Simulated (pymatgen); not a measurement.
# Cs₂SiF₆ seen with X-rays and with neutrons

Cs₂SiF₆ in the cubic space group Fm3̄m; a = 8.890 Å. The two patterns below are simulations from the same structure, for Cu Kα radiation (1.5418 Å) and neutrons of 1.1545 Å (without magnetic scattering). The axis d doesn’t depend on the wavelength, so lines of the same planes stand at the same place.

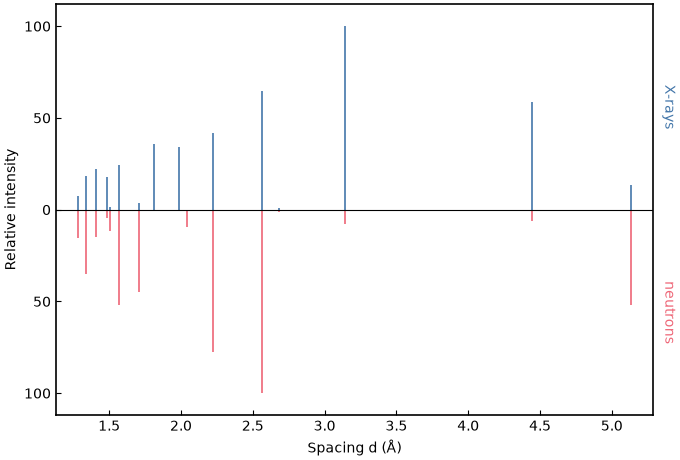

In the range that both cover, (220) (d = 3.143 Å) is the strongest line with X-rays and (222) (d = 2.566 Å) with neutrons. (511) goes from 3 % with X-rays to 45 % with neutrons. (220) goes from 100 % with X-rays to 8 % with neutrons. X-rays scatter from electrons, so Cs with 55 of them outweighs F with 9, and the atoms' scattering falls off towards small d. Neutrons scatter from nuclei, without such a fall-off, and with scattering lengths that have nothing to do with the number of electrons: 5.4 fm for Cs, 4.1 fm for Si and 5.7 fm for F. The X-ray pattern was computed with the atoms at rest, the neutron pattern with B factors of 1.0 to 2.2 Å². Both patterns are scaled to their strongest line in the range shown; lines under about 1 % are missing.

Wall times of the underlying runs (pymatgen, Cs2SiF6), all on 1 thread of Arm Neoverse V1, shared host:

| run | wall time |
| --- | --- |
| X-ray powder pattern | 1.5 s |
| neutron powder pattern | 1.5 s |
